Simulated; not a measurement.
# NH4Br (P-43m): the gap up the ladder of methods

What gap does each level of theory give for NH4Br (P-43m), and in what time?

Program: an electronic-structure code. Level of theory: density functionals, hybrids and G0W0, plane waves, PAW. Results are calculated unless marked as measured.

**1. Set-up**

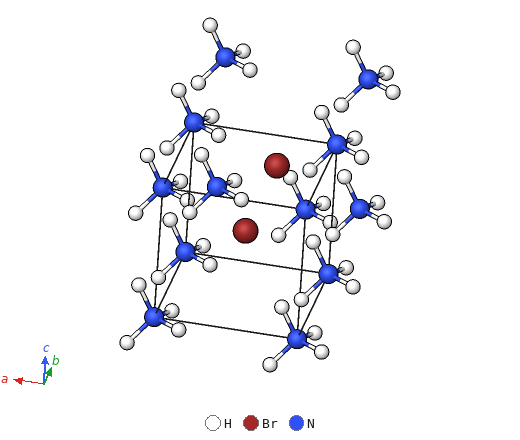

The cell as given, from a free direction (hydrogen white, bromine red, nitrogen blue). 1×2×1 cells are drawn. Some periodic images of atoms are drawn too.

The cell and positions come from the Crystallography Open Database and are kept as given unless a step says otherwise. The default PAW set here is soft_2. Its files were made with PBE.

**2. LDA on the 6×6×6 mesh**

This step: DFT, LDA, plane waves, PAW.

File input.yaml:

```yaml
crystal:
  lattice:
    - [4.0, 0.0, 0.0]
    - [0.0, 4.0, 0.0]
    - [0.0, 0.0, 4.0]
  atoms:
    - { symbol: H, position: [0.148, 0.148, 0.148] }
    - { symbol: H, position: [0.148, 0.852, 0.852] }
    - { symbol: H, position: [0.852, 0.852, 0.148] }
    - { symbol: H, position: [0.852, 0.148, 0.852] }
    - { symbol: Br, position: [0.5, 0.5, 0.5] }
    - { symbol: "N", position: [0.0, 0.0, 0.0] }
kpoints:
  mp_grid: { grid: [6, 6, 6] }
  band_path:
    path: [[0.0, 0.0, 0.0], [0.0, 0.5, 0.0], [0.5, 0.5, 0.0], [0.5, 0.5, 0.5]]
    npoints: 1
hamiltonian:
  xc: lda
scf:
  occupations: { method: fixed }
  n_extra_bands: 6
output:
  forces: true
  stress: true
  eigenvalues: true
```

Launch:

```
> dft run input.yaml --threads 3 --pin off --max-ram 64512MiB --backend cuda --events-out ev --progress --plain --runs-dir out --devices 1 --max-vram 24GiB  # rebuilt from the run's record
```

Numbers of over 12 decimals in the logs are rounded to 6 here.

Output:

```text
scf.n_extra_bands = 6 over 8 filled bands (N_el = 16.0): the run solves 14 bands
GPUs: using 1 of 1 available (devices: 1).
Engine: dft, x86_64-unknown-linux-gnu
Pseudopotentials: kind: paw
Pseudopotential: H, paw, valence charge 1, recommended cutoff 420 eV (normal), H.paw
Pseudopotential: Br, paw, valence charge 7, recommended cutoff 420 eV (normal), Br.paw
Pseudopotential: N, paw, valence charge 5, recommended cutoff 420 eV (normal), N.paw
Functional definition: SPW92
  exchange = slater_x
  correlation = pw_c
device memory: the entry about to start is reckoned to put 0.7 GiB on a device that reports 62.5 GiB free (of which the cap on the GPU budget leaves the run 24.0 GiB)
GPU FFT provider: cuFFT
GPU libraries: cuBLAS 13.8.2, cuFFT 12.4.0, cuSOLVER 12.3.4
Crystal: 6 atoms, lattice volume = 64.000 Å³
Basis set: ecut = 420 eV, 1237 PW (Γ)
Bands: 14, of which v1, the nominal top of the filled ones, is band 8 counted from 1 (7 counted from 0)
Symmetry: 24 space group operations
Space group: P-43m (ITA 215), of the structure as read, at distance tolerance 4.0e-5 Å
k-points: 20 of 216 (time reversal used)
Non-local potential: H, projectors of the file, l = 0: 2, l = 1: 1
Non-local potential: Br, projectors of the file, l = 0: 2, l = 1: 2, l = 2: 2
Non-local potential: N, projectors of the file, l = 0: 2, l = 1: 2, l = 2: 1
PAW form: soft (Blöchl's): semilocal exchange-correlation on the pseudo side does not see the compensation charge
PAW frozen core: Br, regenerated for the run's functional, and the local potential with it (the file was generated under x = pbe(κ = 0.804, μ = 0.219515), c = pbe(β = 0.066725))
PAW frozen core: N, regenerated for the run's functional, and the local potential with it (the file was generated under x = pbe(κ = 0.804, μ = 0.219515), c = pbe(β = 0.066725))
PAW one-centre angular grid: H, 110 points (default); XC on 64 Gauss nodes
PAW one-centre angular grid: Br, 110 points (default); XC on 64 Gauss nodes
PAW one-centre angular grid: N, 110 points (default); XC on 64 Gauss nodes
Initial density: superposition of atomic densities (neutral atoms: chi_scale 0, normalization atom), corrected by the library's trained network
Initial wavefunctions: pseudopotential atomic-orbital guess
GPU buffer pool allocated for 19683 grid points (all kernels)
GPU transforms: local potential and band sums: pruned to the plane-wave sphere, on 27×27×27
Functional: x = slater, c = lda
SCF iter   1: F=—  HF=-3133.583110 eV  |F-HF|=—  |Δ(HF+E_count)|=         —  Δρ=7.71e-3  dr2=1.85e-2  ethr=1.77e-3  ⟨swp⟩=5.9  Hψ=1424  notcnv=0  defer=72
preconditioner: auto → none  [insulator: Δε(μ)=3.912 eV  Ē_g=15.268 eV  n_scr=6 (ndim 8)  ℏωp=18.6 eV  f_vac=0.000  ε∞_Penn≈2.5]
SCF iter   2: F=—  HF=-3133.578626 eV  |F-HF|=—  |Δ(HF+E_count)|=   4.48e-3  Δρ=3.11e-3  dr2=3.58e-3  ethr=1.15e-4  ⟨swp⟩=2.5  Hψ=525  notcnv=0  defer=74
SCF iter   3: F=—  HF=-3133.577898 eV  |F-HF|=—  |Δ(HF+E_count)|=   7.28e-4  Δρ=1.63e-3  dr2=1.45e-3  ethr=2.24e-5  ⟨swp⟩=2.1  Hψ=430  notcnv=0  defer=74
SCF iter   4: F=—  HF=-3133.577446 eV  |F-HF|=—  |Δ(HF+E_count)|=   4.52e-4  Δρ=1.25e-4  dr2=4.39e-6  ethr=9.04e-6  ⟨swp⟩=2.0  Hψ=423  notcnv=0  defer=73
SCF iter   5: F=—  HF=-3133.577497 eV  |F-HF|=—  |Δ(HF+E_count)|=   5.18e-5  Δρ=4.86e-5  dr2=1.15e-6  ethr=2.74e-8  ⟨swp⟩=2.8  Hψ=475  notcnv=0  defer=49
SCF iter   6: F=—  HF=-3133.577497 eV  |F-HF|=—  |Δ(HF+E_count)|=   3.27e-7  Δρ=1.73e-5  dr2=1.31e-7  ethr=7.18e-9  ⟨swp⟩=2.1  Hψ=324  notcnv=0  defer=49
SCF iter   7: F=-3133.577497 eV  HF=-3133.577497 eV  |F-HF|=1.28e-9  |Δ(HF+E_count)|=   3.63e-8  Δρ=2.76e-6  dr2=2.17e-9  ethr=6.25e-10  ⟨swp⟩=11.1  Hψ=1676  notcnv=0
SCF 1 converged in 7 iterations: F = -3133.577497 eV  dr2 = 2.17e-9
[...]
concurrent solve slots: 2 of 3 are kept, ahead of what memory takes: no pass of the eigensolver takes more rounds on 2
device memory: the entry about to start is reckoned to put 0.5 GiB on a device that reports 63.1 GiB free (of which the cap on the GPU budget leaves the run 24.0 GiB)
NSCF: frozen V_eff on 4 k-points
SCF converged after 7 iterations
Free energy (F): -3133.577497 eV
Harris-Foulkes:  -3133.577497 eV  (|F-HF|=1.28e-9)
Internal energy: -3133.577497 eV  (E = F + TS)
E sigma→0 (E₀):  -3133.577497 eV
Fermi energy:    0.897852 eV
--- Per-component energies (eV) ---
  E_band       = -97.446780
  E_kinetic    = 320.322223
  E_local      = -643.232351  (includes V_loc(G=0)·N_el)
  E_nonlocal   = 126.133270
  E_hartree    = 180.316880
  E_xc         = -354.560491
  E_vxc        = -225.084658  (∫ρ·V_xc dr)
  E_paw        = -2282.072709  (= ΣΔE_a)
  E_vpaw       = -36.214839  (= ΣTr[D̂ρ^β])
  E_aug_tail   = -0.004675  (compensation charges beyond the density's cutoff)
  E_ewald      = -480.766200
  E_core_change = 0.286555  (= ΣΔE_core)
  E_smearing   = -0.000000  (= −TS)
  E_closure    = 0.000000  (closes the sum)
  Σ components = -3133.577497   (vs F -3133.577497, Δ=0.00e0)
--- Forces (eV/Å), atoms counted from 1 ---
  atom   1  H      0.52602507     0.52602507     0.52602507
  atom   2  H      0.52602507    -0.52602507    -0.52602507
  atom   3  H     -0.52602507    -0.52602507     0.52602507
  atom   4  H     -0.52602507     0.52602507    -0.52602507
  atom   5  Br     0.00000000     0.00000000    -0.00000000
  atom   6  N     -0.00000000     0.00000000     0.00000000
  max |Σ_I F_I| component: 1.57e-16 eV/Å
--- Stress (GPa, compression-positive) ---
        1.098123       0.000000       0.000000
        0.000000       1.098123      -0.000000
        0.000000      -0.000000       1.098123
  P = ⅓ Tr σ = 1.0981 GPa (10.981 kbar)
--- Band table (eV; the first three rows and the last of 20) ---
  k-point 0: bands = [... 4 lower, -6.6057, 0.8100, 0.8100, 0.8100, 4.8309, 7.5269, 7.5269, 10.6446, ... 2 higher]
  k-point 1: bands = [... 4 lower, -6.5850, 0.2170, 0.7780, 0.7780, 5.5027, 7.7817, 8.1617, 10.5093, ... 2 higher]
  k-point 2: bands = [... 4 lower, -6.5417, -0.6654, 0.7111, 0.7111, 6.7539, 8.5437, 9.1131, 10.3614, ... 2 higher]
  k-point 19: bands = [... 4 lower, -6.8418, -0.5969, -0.5969, -0.5969, 8.5128, 8.5128, 8.5128, 10.9435, ... 2 higher]
```

The job ended after 2.8 s (1 × NVIDIA H100 80GB HBM3 (shared by 3 runs) with 3 threads of AMD EPYC 7R13 (Zen 3), shared host; peak memory 0.87 GiB).

Reading the cycles: dr2 is the Hartree energy of the density residual (eV), the measure of convergence; HF is the Harris–Foulkes estimate of the energy, which meets the free energy F at convergence.

This step gave:

| Item | Value |
| --- | --- |
| pressure | 1.098 GPa |
| gap | 3.933 eV |
| valence top at | M |
| conduction bottom at | Γ |
| least direct gap | 4.021 eV |

Over mesh and listed points the gap is 3.933 eV, from k = (0.500, 0.500, 0.000) to k = Γ. The least direct gap found is 4.021 eV, at k = Γ.

**3. PBE on the 6×6×6 mesh**

Levels along a band path and on the mesh show where this functional puts the band edges.

This step: DFT, PBE, plane waves, PAW.

Changes to input.yaml since step 2:

```diff
@@ -15,8 +15,10 @@
   band_path:
-    path: [[0.0, 0.0, 0.0], [0.0, 0.5, 0.0], [0.5, 0.5, 0.0], [0.5, 0.5, 0.5]]
-    npoints: 1
+    path:
+      - [[0.0, 0.0, 0.0], [0.0, 0.5, 0.0], [0.5, 0.5, 0.0], [0.0, 0.0, 0.0], [0.5, 0.5, 0.5], [0.0, 0.5, 0.0]]
+      - [[0.5, 0.5, 0.5], [0.5, 0.5, 0.0]]
+    npoints: 10
 hamiltonian:
-  xc: lda
+  xc: pbe
 scf:
-  occupations: { method: fixed }
+  occupations: { method: fermi_dirac, width: 0.02 }
   n_extra_bands: 6
@@ -26 +28,5 @@
   eigenvalues: true
+  write_density: true
+  write_potential: true
+  elf: true
+  volumetric_format: npy
```

Output:

```text
[...]
GPUs: using 1 of 1 available (devices: 1).
[...]
GPU FFT provider: cuFFT
GPU libraries: cuBLAS 13.8.2, cuFFT 12.4.0, cuSOLVER 12.3.4
Crystal: 6 atoms, lattice volume = 64.000 Å³
Basis set: ecut = 420 eV, 1237 PW (Γ), exchange–correlation on 54×54×54 points (8 copies of the dense FFT grid, shifted against one another)
Bands: 14, of which v1, the nominal top of the filled ones, is band 8 counted from 1 (7 counted from 0)
Symmetry: 24 space group operations
[...]
k-points: 20 of 216 (time reversal used)
[...]
GPU buffer pool allocated for 19683 grid points (all kernels)
[...]
SCF iter   1: F=—  HF=-3233.834274 eV  |F-HF|=—  |Δ(HF+E_count)|=         —  Δρ=6.78e-4  dr2=1.85e-4  ethr=1.77e-3  ⟨swp⟩=6.3  Hψ=1861  notcnv=0
[...]
atom   1  H      0.34886430     0.34886430     0.34886430
  atom   2  H      0.34886430    -0.34886430    -0.34886430
  atom   3  H     -0.34886430    -0.34886430     0.34886430
  atom   4  H     -0.34886430     0.34886430    -0.34886430
  atom   5  Br     0.00000000    -0.00000000    -0.00000000
  atom   6  N     -0.00000000    -0.00000000     0.00000000
  max |Σ_I F_I| component: 5.52e-17 eV/Å
--- Stress (GPa, compression-positive) ---
        3.304111      -0.000000       0.000000
       -0.000000       3.304111      -0.000000
        0.000000      -0.000000       3.304111
  P = ⅓ Tr σ = 3.3041 GPa (33.041 kbar)
--- Band table (eV; the first three rows and the last of 20) ---
  k-point 0: bands = [... 4 lower, -6.5330, 1.0873, 1.0873, 1.0873, 5.3953, 8.1396, 8.1396, 10.9338, ... 2 higher]
  k-point 1: bands = [... 4 lower, -6.5142, 0.5236, 1.0580, 1.0580, 6.0492, 8.3925, 8.7633, 10.8188, ... 2 higher]
  k-point 2: bands = [... 4 lower, -6.4749, -0.3329, 0.9968, 0.9968, 7.3020, 9.1454, 9.6600, 10.6951, ... 2 higher]
  k-point 19: bands = [... 4 lower, -6.7485, -0.2666, -0.2666, -0.2666, 9.0486, 9.0486, 9.0486, 11.3784, ... 2 higher]
[key lines of the parts left out:]
SCF converged after 6 iterations
Free energy (F): -3233.832000 eV
Fermi energy:    3.298485 eV
```

Wall time 8.2 s (1 × NVIDIA H100 80GB HBM3 (shared by 3 runs) with 3 threads); peak memory 0.92 GiB.

This step gave:

```
pressure             : 3.304 GPa
filled bands         : 8
gap                  : 4.223 eV
valence top at       : M
conduction bottom at : Γ
least direct gap     : 4.308 eV
```

Over mesh and path the gap is 4.223 eV, from k = (0.500, 0.500, 0.000) to k = Γ. The least direct gap found is 4.308 eV, at k = Γ. PBE against LDA: 4.223 − 3.933 = +0.290 eV, with the same mesh, files and cutoff, and both edges at the same k points.

**4. PBE+SOC on the 6×6×6 mesh**

This run has two-component orbitals with spin-orbit coupling.

This step: DFT, PBE with spin-orbit coupling, plane waves, PAW.

input.yaml, the sections that differ from step 3:

```yaml
kpoints:
  mp_grid: { grid: [6, 6, 6] }
  band_path:
    path: [[0.0, 0.0, 0.0], [0.0, 0.5, 0.0], [0.5, 0.5, 0.0], [0.5, 0.5, 0.5]]
    npoints: 1
scf:
  occupations: { method: fixed }
  n_extra_bands: 12
magnetization:
  noncollinear: true
  spin_orbit: true
output:
  forces: true
  stress: true
  eigenvalues: true
# crystal, hamiltonian: as in step 3
```

Output:

```text
[...]
GPUs: using 1 of 1 available (devices: 1).
[...]
non-collinear run that drives no moment, with spin-orbit: no starting moment large enough to seed its density (crystal.atoms[].spin), no starting occupations that ask for one, no magnetisation constraint and no magnetic field, so the semilocal B_xc is pinned to zero
[...]
k-point 0: bands = [... 12 lower, 1.2470, 1.2470, 1.2470, 1.2470, 5.3955, 5.3955, 8.1391, 8.1391, ... 8 higher]
  k-point 1: bands = [... 12 lower, 0.9872, 0.9872, 1.2171, 1.2171, 6.0497, 6.0497, 8.3920, 8.3920, ... 8 higher]
  k-point 2: bands = [... 12 lower, 0.8595, 0.8595, 1.1548, 1.1548, 7.3022, 7.3022, 9.1449, 9.1449, ... 8 higher]
  k-point 19: bands = [... 12 lower, -0.1430, -0.1430, -0.1430, -0.1430, 9.0423, 9.0423, 9.0511, 9.0511, ... 8 higher]
[key lines of the parts left out:]
SCF converged after 8 iterations
Magnetization: |M| = 0.0000 μB,  M = (+0.0000, +0.0000, +0.0000) μB
Free energy (F): -3234.190736 eV
Fermi energy:    1.246969 eV
P = ⅓ Tr σ = 3.3140 GPa (33.140 kbar)
```

It took 6.3 s on 1 × NVIDIA H100 80GB HBM3 (shared by 3 runs) with 3 threads; peak memory 0.95 GiB; 10 s of CPU time.

This step gave:

| Quantity | Value |
| --- | --- |
| pressure | 3.314 GPa |
| gap | 4.149 eV |
| valence top at | Γ |
| conduction bottom at | Γ |
| least direct gap | 4.149 eV |

Over mesh and listed points the gap is 4.149 eV, direct, at k = Γ. PBE+SOC against PBE: 4.149 − 4.223 = −0.074 eV. Mesh, set of files and cutoff are the same, but the valence top lies at another k point, so this need not be the shift of one pair of states. The spin-orbit run sees mesh and listed points alone, so its gap is an upper bound: the coupling can move an edge off these points, the more so as this crystal has no centre of inversion, and the change over the zone, its sign included where it is small, is not known.

**5. r2SCAN on the 6×6×6 mesh**

r2SCAN is a meta-GGA: it depends on the kinetic-energy density as well as on the density and its gradient.

This step: DFT, r2SCAN, plane waves, PAW.

Changes to input.yaml since step 4:

```diff
@@ -18,9 +18,6 @@
 hamiltonian:
-  xc: pbe
+  xc: r2scan
 scf:
   occupations: { method: fixed }
-  n_extra_bands: 12
-magnetization:
-  noncollinear: true
-  spin_orbit: true
+  n_extra_bands: 6
 output:
@@ -29 +26,5 @@
   eigenvalues: true
+  write_density: true
+  write_potential: true
+  elf: true
+  volumetric_format: npy
```

Output:

```text
[...]
GPUs: using 1 of 1 available (devices: 1).
[...]
GPU FFT provider: cuFFT
GPU libraries: cuBLAS 13.8.2, cuFFT 12.4.0, cuSOLVER 12.3.4
Crystal: 6 atoms, lattice volume = 64.000 Å³
Basis set: ecut = 500 eV, 1647 PW (Γ), exchange–correlation on 120×120×120 points (64 copies of the dense FFT grid, shifted against one another)
[...]
k-point 0: bands = [... 4 lower, -7.0967, 0.7026, 0.7026, 0.7026, 5.6096, 8.2896, 8.2896, 11.3176, ... 2 higher]
  k-point 1: bands = [... 4 lower, -7.0770, 0.1449, 0.6733, 0.6733, 6.2676, 8.5508, 8.9344, 11.1961, ... 2 higher]
  k-point 2: bands = [... 4 lower, -7.0370, -0.7239, 0.6123, 0.6123, 7.5605, 9.3298, 9.9002, 11.0662, ... 2 higher]
  k-point 19: bands = [... 4 lower, -7.3123, -0.6661, -0.6661, -0.6661, 9.2884, 9.2884, 9.2884, 11.7758, ... 2 higher]
[key lines of the parts left out:]
SCF converged after 6 iterations
Free energy (F): -3244.910454 eV
Fermi energy:    0.785305 eV
P = ⅓ Tr σ = 1.2388 GPa (12.388 kbar)
```

Wall time 7.8 s (1 × NVIDIA H100 80GB HBM3 (shared by 3 runs) with 3 threads); peak memory 1 GiB; 7.4 s of CPU time.

This step gave:

```yaml
pressure: 1.239 GPa
gap: 4.824 eV
valence_top_at: M
conduction_bottom_at: Γ
least_direct_gap: 4.907 eV
```

Over mesh and listed points the gap is 4.824 eV, from k = (0.500, 0.500, 0.000) to k = Γ. The least direct gap found is 4.907 eV, at k = Γ. r2SCAN against PBE: 4.824 − 4.223 = +0.601 eV. The runs also differ in plane-wave cutoff (420 eV and 500 eV), so how much of this comes from the functional alone is not known.

**6. HSE06 on the 4×4×4 mesh**

HSE06 mixes in a quarter of exact exchange at short range.

This step: DFT, HSE06, plane waves, PAW.

Changes to input.yaml since step 5:

```diff
@@ -13,3 +13,3 @@
 kpoints:
-  mp_grid: { grid: [6, 6, 6] }
+  mp_grid: { grid: [4, 4, 4] }
   band_path:
@@ -18,3 +18,3 @@
 hamiltonian:
-  xc: r2scan
+  xc: hse06
 scf:
```

Output:

```text
[...]
--- Band table (eV; the first three rows and the last of 10) ---
  k-point 0: bands = [... 4 lower, -7.9980, 0.2621, 0.2621, 0.2621, 5.8073, 8.4553, 8.4553, 11.7320, ... 2 higher]
  k-point 1: bands = [... 4 lower, -7.9565, -0.8050, 0.2026, 0.2026, 7.0983, 9.0445, 9.7475, 11.5071, ... 2 higher]
  k-point 2: bands = [... 4 lower, -7.9133, -1.6263, 0.1400, 0.1400, 8.7348, 9.9595, 10.5582, 11.1160, ... 2 higher]
  k-point 9: bands = [... 4 lower, -8.2162, -1.1844, -1.1844, -1.1844, 9.5408, 9.5408, 9.5408, 12.0716, ... 2 higher]
[key lines of the parts left out:]
Free energy (F): -3235.855588 eV
Fermi energy:    0.355104 eV
P = ⅓ Tr σ = 1.6312 GPa (16.312 kbar)
```

Wall time 21 s (1 × NVIDIA H100 80GB HBM3 (shared by 3 runs) with 3 threads); peak memory 1.5 GiB.

This step gave:

```yaml
gap: 5.452 eV
valence_top_at: M
conduction_bottom_at: Γ
least_direct_gap: 5.545 eV
exact_exchange_fraction: 0.25
```

Over mesh and listed points the gap is 5.452 eV, from k = (0.500, 0.500, 0.000) to k = Γ. The least direct gap found is 5.545 eV, at k = Γ. HSE06 against PBE: 5.452 − 4.223 = +1.229 eV. The runs also differ in mesh (6×6×6 and 4×4×4), so how much of this comes from the functional alone is not known. The program's warnings for this run: stress exchange threshold loose; stress scf threshold loose.

**7. PBE0 on the 4×4×4 mesh**

PBE0 mixes in a quarter of exact exchange at all distances.

This step: DFT, PBE0, plane waves, PAW.

Changes to input.yaml since step 6:

```diff
@@ -18,3 +18,3 @@
 hamiltonian:
-  xc: hse06
+  xc: pbe0
 scf:
@@ -26,5 +26 @@
   eigenvalues: true
-  write_density: true
-  write_potential: true
-  elf: true
-  volumetric_format: npy
```

Output:

```text
[...]
GPUs: using 1 of 1 available (devices: 1).
[...]
GPU FFT provider: cuFFT
GPU libraries: cuBLAS 13.8.2, cuFFT 12.4.0, cuSOLVER 12.3.4
Crystal: 6 atoms, lattice volume = 64.000 Å³
Basis set: ecut = 420 eV, 1237 PW (Γ), exchange–correlation on 54×54×54 points (8 copies of the dense FFT grid, shifted against one another)
[...]
--- Band table (eV; the first three rows and the last of 10) ---
  k-point 0: bands = [... 4 lower, -8.4153, -0.1245, -0.1245, -0.1245, 6.1314, 8.7950, 8.7950, 12.1186, ... 2 higher]
  k-point 1: bands = [... 4 lower, -8.3734, -1.2124, -0.1865, -0.1865, 7.4371, 9.3864, 10.1005, 11.8905, ... 2 higher]
  k-point 2: bands = [... 4 lower, -8.3298, -2.0506, -0.2515, -0.2515, 9.0769, 10.3346, 10.9053, 11.4646, ... 2 higher]
  k-point 9: bands = [... 4 lower, -8.6368, -1.5989, -1.5989, -1.5989, 9.8964, 9.8964, 9.8964, 12.4526, ... 2 higher]
[key lines of the parts left out:]
Free energy (F): -3235.855801 eV
Fermi energy:    -0.029729 eV
P = ⅓ Tr σ = 1.5617 GPa (15.617 kbar)
```

Elapsed: 12 s, on 1 × NVIDIA H100 80GB HBM3 (shared by 3 runs) with 3 threads; peak memory 1.5 GiB.

This step gave:

```yaml
gap: 6.161 eV
valence_top_at: M
conduction_bottom_at: Γ
least_direct_gap: 6.256 eV
exact_exchange_fraction: 0.25
```

Over mesh and listed points the gap is 6.161 eV, from k = (0.500, 0.500, 0.000) to k = Γ. The least direct gap found is 6.256 eV, at k = Γ. PBE0 against HSE06: 6.161 − 5.452 = +0.709 eV, with the same mesh, files and cutoff, and both edges at the same k points. The program's warnings for this run: stress exchange threshold loose; stress scf threshold loose.

(Continued in part 2 of 2.)

[Paths, hosts, dates, memory and timing lines, banners, echoed tables and standing remarks are left out of the program output.]

[Logs are printed without paths, hosts, clocks, repeated set-up lines and the standing remarks that a program may print on its own settings, such as how far it seeks lower states.]

[Runs of the session that timed out or met a known fault of the program may be left out.]

[Cells called generated may have been cut or substituted from an entry of the Crystallography Open Database or the Materials Project.]

[Hosts, paths, dates, database ids (printed as entryN), source tags and the programs' standing remarks are cut or masked in the printed files.]

[Where an RPA ε∞ is given, it is that of the G0W0 mesh and is not shown converged in it. Names of k-points follow the symmetry that the program found, which can be lower than the space group named. Band edges on a path are those of the sampled points; other points can move an edge, and change direct to indirect where valleys lie close.]

[Hybrid gaps are those of their k-mesh and are not shown converged in it.]
